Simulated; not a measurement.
**Single-point calculation of C3HB**

C3HB, computed with RKS r2SCAN-D4/def2-TZVPP.

The geometry comes from this level: PBE0-D4/def2-TZVP.

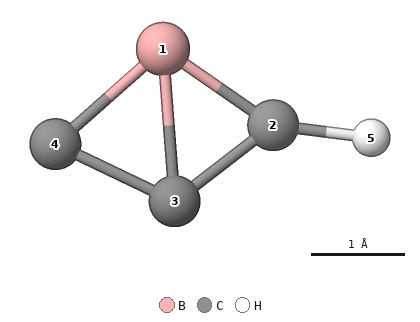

The input geometry (ball-and-stick view, seen on its broad side; atoms are numbered from 1 in the order of the input).

## Input
```yaml
crystal:
  periodic: [false, false, false]
  atoms:
    - {symbol: B, position_ang: [-0.714476, -0.255532, 1.039072]}
    - {symbol: C, position_ang: [-1.003055, -1.080007, -0.135618]}
    - {symbol: C, position_ang: [-0.095598, -0.118613, -0.489765]}
    - {symbol: C, position_ang: [0.544233, 0.553394, 0.607635]}
    - {symbol: H, position_ang: [-1.546249, -1.854854, -0.653720]}
basis:
  gaussian: {orbitals: def2-TZVPP}
hamiltonian: {xc: r2scan, dispersion: d4}
```

Hardware: 2 threads of Arm Neoverse V1, 23 GiB of memory available, shared host.

Command:
```bash
dft run in.yaml --threads 2 --pin off --events-out ev --progress --plain --max-ram 4352MiB
```

## What the program printed
```
Functional definition: r2SCAN
  name "r2SCAN"
  cite "Furness, Kaplan, Ning, Perdew & Sun, J. Phys. Chem. Lett. 11, 8208 (2020) doi:10.1021/acs.jpclett.0c02405"
  cite "Furness, Kaplan, Ning, Perdew & Sun, J. Phys. Chem. Lett. 11, 9248 (2020) doi:10.1021/acs.jpclett.0c03077"
  parent r2scan
  parameter k0 = 0.174
  parameter k1 = 0.065
  parameter a1 = 4.9479
  exchange = r2scan_x(k0 = k0, k1 = k1, a1 = a1)
  correlation = r2scan_c
768 factors; their error is unknown
mean field evaluation 1: about -3785.7617 eV, gradient 5.6e1 eV
mean field evaluation 2: about -3771.4441 eV, gradient 9.0e1 eV
mean field evaluation 4: about -3794.0678 eV, gradient 1.6e1 eV
mean field evaluation 8: about -3794.8183 eV, gradient 2.7e-1 eV
mean field evaluation 16: about -3794.8077 eV, gradient 4.5e-4 eV
mean field -3794.80768038 eV, -139.4566100409 hartree, gradient 2.8e-5 eV, S^2 0.000000; 1 other end points of the search recorded, 0 dependent functions left out
reference -3794.80769047 eV, -139.4566104117 hartree; 12, 12 occupied and 126, 126 virtual orbitals, 768 factors
Total energy: -3794.82652631 eV, -139.4573026160 hartree
```

## Summary

```tsv
quantity	value
outcome	converged
total energy	−3794.8265 eV
mean-field energy	−3794.8077 eV
dispersion energy	−0.0188 eV
SCF solution under orbital rotations	stable
wall time	2.5 s (CPU time 4.5 s)
peak memory	0.14 GiB
```
